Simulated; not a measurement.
# Geometry relaxation, with input and output: C2H4Cu (charge +1)

The run: geometry relaxation of C2H4Cu, charge +1. Method and program: RKS PBE0-D4/def2-TZVP.

Figures and captions count atoms from 1; the log counts them from 0 in places.

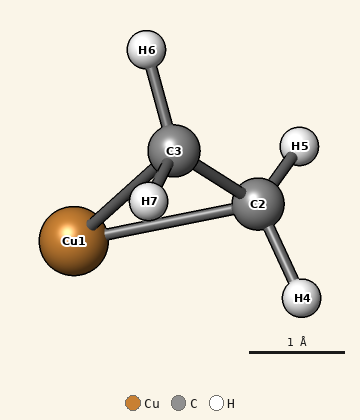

Fig. 1: The starting structure (ball-and-stick view, seen at a tilt; atoms are numbered from 1 in the order of the input). Sticks mark near contacts.

The input
```yaml
crystal:
  periodic: [false, false, false]
  atoms:
    - {symbol: Cu, position_ang: [0.059193, 0.137611, -1.718753]}
    - {symbol: C, position_ang: [0.683916, 0.054510, 0.244057]}
    - {symbol: C, position_ang: [-0.698654, -0.088893, 0.184977]}
    - {symbol: H, position_ang: [1.346663, -0.829015, 0.304876]}
    - {symbol: H, position_ang: [1.146934, 1.038279, 0.447448]}
    - {symbol: H, position_ang: [-1.368845, 0.777342, 0.340006]}
    - {symbol: H, position_ang: [-1.169106, -1.089934, 0.197288]}
basis:
  gaussian: {orbitals: def2-TZVP}
total_charge: 1
hamiltonian: {xc: pbe0, dispersion: d4}
relax: {f_tol: 0.005, max_steps: 200}
```

Run on 4 threads of Arm Neoverse V1, 23 GiB of memory available, shared host.

Launched with:
```bash
dft run in.yaml --threads 4 --pin off --events-out ev --progress --plain --max-ram 9574MiB
```

Log
```
Functional definition: PBE0
  name "PBE0"
  cite "Adamo & Barone, J. Chem. Phys. 110, 6158 (1999) doi:10.1063/1.478522"
  cite "Perdew, Burke & Ernzerhof, Phys. Rev. Lett. 77, 3865 (1996) doi:10.1103/PhysRevLett.77.3865"
  parent pbe
  parameter a = 0.25
  parameter kappa = 0.804
  parameter beta = 0.06672455060314922
  exchange = (1 - a)*pbe_x(kappa = kappa, mu = beta*pi^2/3) + a*exact_x
  correlation = pbe_c(beta = beta)
1078 factors; their error is unknown
mean field evaluation 1: about -46742.7442 eV, gradient 1.5e2 eV
mean field evaluation 2: about -46012.8215 eV, gradient 6.3e2 eV
mean field evaluation 4: about -46754.0144 eV, gradient 8.1e1 eV
mean field evaluation 8: about -46763.9910 eV, gradient 7.0e-2 eV
mean field evaluation 16: about -46764.0211 eV, gradient 6.1e-4 eV
mean field -46764.02108420 eV, -1718.5460770525 hartree, gradient 3.5e-5 eV, S^2 0.000000; 0 other end points of the search recorded, 0 dependent functions left out
the calculation of the forces begins
reference -46764.02111262 eV, -1718.5460780968 hartree; 22, 22 occupied and 109, 109 virtual orbitals, 1078 factors
relax step   1: F+E_penalty+E_count = -46764.09416996 eV  Δ(F+E_penalty+E_count) = +0.000e0 eV  max|allowed force component| = 5.444e-1 eV/Å  Δτ_max = 0.0000 Å  (30 SCF iters, accepted)
these checks for a lower state are left out or cut short: starts, cluster_reference, orbital_swaps, neighbouring_geometries, increment
1078 factors; their error is unknown
mean field -46764.06122503 eV, -1718.5475522007 hartree, gradient 1.1e-5 eV, S^2 0.000000; 0 other end points of the search recorded, 0 dependent functions left out
the calculation of the forces begins
reference -46764.06125347 eV, -1718.5475532460 hartree; 22, 22 occupied and 109, 109 virtual orbitals, 1078 factors
relax step   2: F+E_penalty+E_count = -46764.13443271 eV  Δ(F+E_penalty+E_count) = -4.026e-2 eV  max|allowed force component| = 2.712e-1 eV/Å  Δτ_max = 0.0200 Å  (33 SCF iters, accepted)
these checks for a lower state are left out or cut short: starts, cluster_reference, orbital_swaps, neighbouring_geometries, increment
1078 factors; their error is unknown
mean field evaluation 32: about -46764.0675 eV, gradient 1.0e-5 eV
mean field -46764.06745059 eV, -1718.5477809857 hartree, gradient 1.0e-5 eV, S^2 0.000000; 0 other end points of the search recorded, 0 dependent functions left out
the calculation of the forces begins
reference -46764.06747904 eV, -1718.5477820315 hartree; 22, 22 occupied and 109, 109 virtual orbitals, 1078 factors
relax step   3: F+E_penalty+E_count = -46764.14074588 eV  Δ(F+E_penalty+E_count) = -6.313e-3 eV  max|allowed force component| = 1.189e-1 eV/Å  Δτ_max = 0.0283 Å  (34 SCF iters, accepted)
these checks for a lower state are left out or cut short: starts, cluster_reference, orbital_swaps, neighbouring_geometries, increment
1078 factors; their error is unknown
mean field -46764.06933768 eV, -1718.5478503351 hartree, gradient 9.9e-6 eV, S^2 0.000000; 0 other end points of the search recorded, 0 dependent functions left out
the calculation of the forces begins
reference -46764.06936615 eV, -1718.5478513814 hartree; 22, 22 occupied and 109, 109 virtual orbitals, 1078 factors
relax step   4: F+E_penalty+E_count = -46764.14268741 eV  Δ(F+E_penalty+E_count) = -1.942e-3 eV  max|allowed force component| = 3.477e-2 eV/Å  Δτ_max = 0.0082 Å  (34 SCF iters, accepted)
these checks for a lower state are left out or cut short: starts, cluster_reference, orbital_swaps, neighbouring_geometries, increment
1078 factors; their error is unknown
mean field -46764.06941425 eV, -1718.5478531490 hartree, gradient 9.9e-6 eV, S^2 0.000000; 0 other end points of the search recorded, 0 dependent functions left out
the calculation of the forces begins
reference -46764.06944273 eV, -1718.5478541957 hartree; 22, 22 occupied and 109, 109 virtual orbitals, 1078 factors
relax step   5: F+E_penalty+E_count = -46764.14278718 eV  Δ(F+E_penalty+E_count) = -9.978e-5 eV  max|allowed force component| = 1.518e-2 eV/Å  Δτ_max = 0.0036 Å  (35 SCF iters, accepted)
these checks for a lower state are left out or cut short: starts, cluster_reference, orbital_swaps, neighbouring_geometries, increment
1078 factors; their error is unknown
mean field -46764.06941588 eV, -1718.5478532089 hartree, gradient 9.8e-6 eV, S^2 0.000000; 0 other end points of the search recorded, 0 dependent functions left out
the calculation of the forces begins
reference -46764.06944436 eV, -1718.5478542556 hartree; 22, 22 occupied and 109, 109 virtual orbitals, 1078 factors
relax step   6: F+E_penalty+E_count = -46764.14278951 eV  Δ(F+E_penalty+E_count) = -2.331e-6 eV  max|allowed force component| = 3.350e-4 eV/Å  Δτ_max = 0.0002 Å  (34 SCF iters, accepted)
1078 factors; their error is unknown
mean field evaluation 64: about -46754.2361 eV, gradient 8.0e1 eV
```

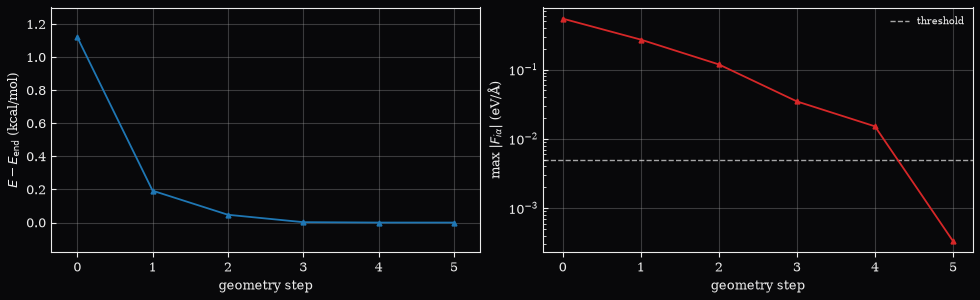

Fig. 2: Progress of the relaxation, step by step (the first geometry is step 0 here and step 1 in the log).

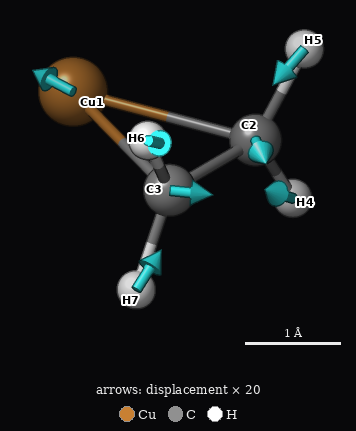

Fig. 3: The starting structure with the displacements as teal arrows, magnified 20 times (ball-and-stick view, seen at a tilt). The two geometries are laid on each other by the best rigid fit. Over 5 geometry steps the energy falls by 1.12 kcal/mol. The largest force component goes from 0.54 to 0.00034 eV/Å. The largest move after the best rigid fit is that of Cu1, 0.029 Å. By element the largest moves are Cu 0.029 Å, H 0.026 Å, C 0.024 Å. Distances before and after: Cu1–C2 2.062 → 2.102 Å, C2–C3 1.391 → 1.364 Å, C2–H4 1.106 → 1.088 Å. (Atoms are counted from 1 in the order of the input.)

```
mean field -46764.06941588 eV, -1718.5478532089 hartree, gradient 9.8e-6 eV, S^2 0.000000; 1 other end points of the search recorded, 0 dependent functions left out
the calculation of the forces begins
reference -46764.06944436 eV, -1718.5478542556 hartree; 22, 22 occupied and 109, 109 virtual orbitals, 1078 factors
Total energy: -46764.14281799 eV, -1718.5505506868 hartree
Atom 0 at     0.060185     0.139920    -1.747576 Å, force    -0.000001     0.000001    -0.000005 eV/Å
Atom 1 at     0.669685     0.051561     0.262641 Å, force    -0.000216    -0.000063    -0.000036 eV/Å
Atom 2 at    -0.685749    -0.089015     0.204716 Å, force     0.000216     0.000065    -0.000012 eV/Å
Atom 3 at     1.323351    -0.816730     0.302628 Å, force     0.000142     0.000334     0.000041 eV/Å
Atom 4 at     1.126670     1.021826     0.443075 Å, force     0.000204    -0.000279     0.000002 eV/Å
Atom 5 at    -1.345362     0.765447     0.337433 Å, force    -0.000142    -0.000335    -0.000023 eV/Å
Atom 6 at    -1.148680    -1.073109     0.196983 Å, force    -0.000204     0.000278     0.000033 eV/Å
Dipole moment:     0.003750     0.008720    -0.108906 e Å
```

Trajectory as extended XYZ (Å, eV, eV/Å), 6 frames, from step=1 to step=6
```
7
Properties=species:S:1:pos:R:3:forces:R:3 step=1 energy=-46764.09417
Cu    0.0592    0.1376   -1.7188    0.0094   0.0218  -0.2717
C     0.6839    0.0545    0.2441   -0.5295  -0.0822   0.3321
C    -0.6987   -0.0889    0.1850    0.5050   0.0255   0.3763
H     1.3467   -0.8290    0.3049   -0.3889   0.4740  -0.0856
H     1.1469    1.0383    0.4474   -0.2820  -0.5270  -0.1618
H    -1.3688    0.7773    0.3400    0.3965  -0.4565  -0.1331
H    -1.1691   -1.0899    0.1973    0.2896   0.5444  -0.0563
7
Properties=species:S:1:pos:R:3:forces:R:3 step=2 energy=-46764.13443
Cu    0.0591    0.1373   -1.7149    0.0093   0.0217  -0.2712
C     0.6741    0.0523    0.2596   -0.1629  -0.0249   0.0964
C    -0.6900   -0.0892    0.2013    0.1558   0.0084   0.1100
H     1.3312   -0.8201    0.2960   -0.1103   0.1381   0.0237
H     1.1335    1.0277    0.4372   -0.0784  -0.1600   0.0007
H    -1.3527    0.7699    0.3309    0.1092  -0.1407   0.0089
H    -1.1551   -1.0780    0.1898    0.0773   0.1574   0.0315
7
Properties=species:S:1:pos:R:3:forces:R:3 step=3 energy=-46764.14075
Cu    0.0600    0.1396   -1.7431    0.0031   0.0073  -0.0912
C     0.6689    0.0522    0.2537    0.0776  -0.0009   0.1189
C    -0.6844   -0.0882    0.1958   -0.0856  -0.0176   0.1120
H     1.3192   -0.8159    0.3059    0.0477  -0.0434  -0.0371
H     1.1229    1.0197    0.4461    0.0369   0.0576  -0.0292
H    -1.3415    0.7641    0.3409   -0.0453   0.0490  -0.0329
H    -1.1451   -1.0715    0.2006   -0.0345  -0.0520  -0.0405
7
Properties=species:S:1:pos:R:3:forces:R:3 step=4 energy=-46764.14269
Cu    0.0601    0.1396   -1.7438    0.0012   0.0028  -0.0348
C     0.6697    0.0516    0.2618   -0.0051  -0.0016   0.0133
C    -0.6857   -0.0889    0.2038    0.0041  -0.0006   0.0137
H     1.3228   -0.8163    0.3021    0.0129  -0.0145   0.0012
H     1.1263    1.0214    0.4425    0.0096   0.0166   0.0036
H    -1.3448    0.7651    0.3369   -0.0131   0.0142   0.0026
H    -1.1482   -1.0726    0.1965   -0.0097  -0.0169   0.0003
7
Properties=species:S:1:pos:R:3:forces:R:3 step=5 energy=-46764.14279
Cu    0.0602    0.1399   -1.7474    0.0001   0.0001  -0.0016
C     0.6696    0.0515    0.2627    0.0152   0.0016   0.0010
C    -0.6856   -0.0890    0.2048   -0.0152  -0.0017  -0.0003
H     1.3235   -0.8166    0.3026   -0.0025   0.0012   0.0002
H     1.1268    1.0218    0.4430   -0.0022  -0.0018   0.0000
H    -1.3455    0.7654    0.3373    0.0025  -0.0013   0.0002
H    -1.1488   -1.0731    0.1969    0.0022   0.0018   0.0004
7
Properties=species:S:1:pos:R:3:forces:R:3 step=6 energy=-46764.14279
Cu    0.0602    0.1399   -1.7476    0.0000   0.0000   0.0000
C     0.6697    0.0516    0.2626   -0.0002  -0.0001   0.0000
C    -0.6857   -0.0890    0.2047    0.0002   0.0001   0.0000
H     1.3234   -0.8167    0.3026    0.0001   0.0003   0.0000
H     1.1267    1.0218    0.4431    0.0002  -0.0003   0.0000
H    -1.3454    0.7654    0.3374   -0.0001  -0.0003   0.0000
H    -1.1487   -1.0731    0.1970   -0.0002   0.0003   0.0000
```

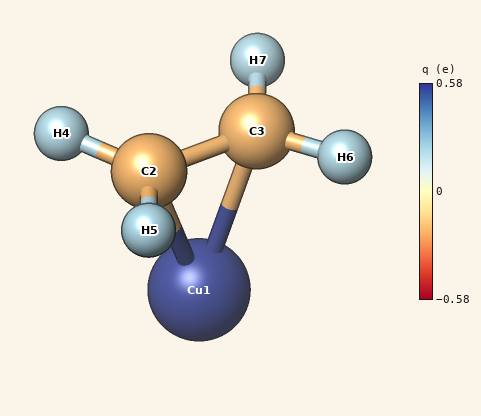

Fig. 4: Mulliken charges, as the colour of each atom (ball-and-stick view, seen at a tilt; atoms are numbered from 1 in the order of the input; Mulliken charges depend strongly on the basis). By element: Cu +0.56, C −0.20 and H +0.21 e.

Summary

```csv
quantity,value
outcome,converged
total energy,−46764.1428 eV
mean-field energy,−46764.0694 eV
dispersion energy,−0.0734 eV
SCF solution under orbital rotations,stable
largest force (length of the vector) at the end,under 0.001 eV/Å
wall time,11 s (CPU time 41 s)
peak memory,0.3 GiB
```
